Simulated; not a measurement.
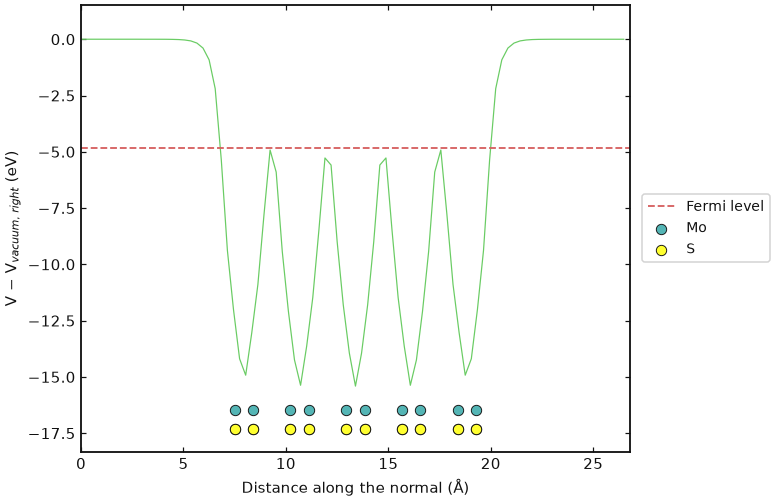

Plane-averaged electrostatic potential energy of an electron across the slab; circles at the bottom mark the heights of the atoms.

The input:

```
crystal:
  lattice:
    - [3.1414322202, 0.0, 0.0]
    - [0.0, 12.5788194428, 0.0]
    - [0.0, 0.0, 26.7890937967]
  atoms:
    - { symbol: Mo, position: [0.0, 0.75, 0.2799646773] }
    - { symbol: S, position: [0.0, 0.3739461584, 0.2799646773] }
    - { symbol: S, position: [0.0, 0.1260538416, 0.2799646773] }
    - { symbol: Mo, position: [0.5, 0.25, 0.3138162654] }
    - { symbol: S, position: [0.5, 0.8739461584, 0.3138162654] }
    - { symbol: S, position: [0.5, 0.6260538416, 0.3138162654] }
    - { symbol: Mo, position: [0.5, 0.75, 0.3815194416] }
    - { symbol: S, position: [0.5, 0.3739461584, 0.3815194416] }
    - { symbol: S, position: [0.5, 0.1260538416, 0.3815194416] }
    - { symbol: Mo, position: [0.0, 0.25, 0.4153710297] }
    - { symbol: S, position: [0.0, 0.8739461584, 0.4153710297] }
    - { symbol: S, position: [0.0, 0.6260538416, 0.4153710297] }
    - { symbol: Mo, position: [0.0, 0.75, 0.4830742059] }
    - { symbol: S, position: [0.0, 0.3739461584, 0.4830742059] }
    - { symbol: S, position: [0.0, 0.1260538416, 0.4830742059] }
    - { symbol: Mo, position: [0.5, 0.25, 0.5169257941] }
    - { symbol: S, position: [0.5, 0.8739461584, 0.5169257941] }
    - { symbol: S, position: [0.5, 0.6260538416, 0.5169257941] }
    - { symbol: Mo, position: [0.5, 0.75, 0.5846289703] }
    - { symbol: S, position: [0.5, 0.3739461584, 0.5846289703] }
    - { symbol: S, position: [0.5, 0.1260538416, 0.5846289703] }
    - { symbol: Mo, position: [0.0, 0.25, 0.6184805584] }
    - { symbol: S, position: [0.0, 0.8739461584, 0.6184805584] }
    - { symbol: S, position: [0.0, 0.6260538416, 0.6184805584] }
    - { symbol: Mo, position: [0.0, 0.75, 0.6861837346] }
    - { symbol: S, position: [0.0, 0.3739461584, 0.6861837346] }
    - { symbol: S, position: [0.0, 0.1260538416, 0.6861837346] }
    - { symbol: Mo, position: [0.5, 0.25, 0.7200353227] }
    - { symbol: S, position: [0.5, 0.8739461584, 0.7200353227] }
    - { symbol: S, position: [0.5, 0.6260538416, 0.7200353227] }
basis:
  ecutwfc: 420
kpoints:
  mp_grid: { grid: [9, 2, 1] }
hamiltonian:
  xc: pbesol
scf:
  occupations: { method: gaussian, width: 0.05 }
output:
  forces: true
  stress: true
  eigenvalues: true
efield:
  axis: 3
  dipole_correction: true
  ramp_width: 0.04
```

Command:
```bash
dft run input.yaml --threads 4 --pin off --max-ram 10240MiB --backend cpu --events-out ev --progress --plain --runs-dir out
```

Read off the work function of each face.

The work function is 4.84 eV, the same on both faces. The two vacuum levels agree, so the slab has no net dipole along its normal.

How thick are slab and vacuum?

The outermost atoms are 11.8 Å apart, which leaves 15.0 Å of vacuum in a cell 26.8 Å high.

The atoms aren't at rest in this cell (largest force 1.7 eV/Å), so the relaxed material can differ.

Timing: the PBEsol single point behind this (30 atoms in its input) needed 67 s of wall time on 4 threads of Intel Xeon Platinum 8488C (Sapphire Rapids), with a peak memory of 3.5 GiB. The host was shared, so the time is rough. The program was a development build.
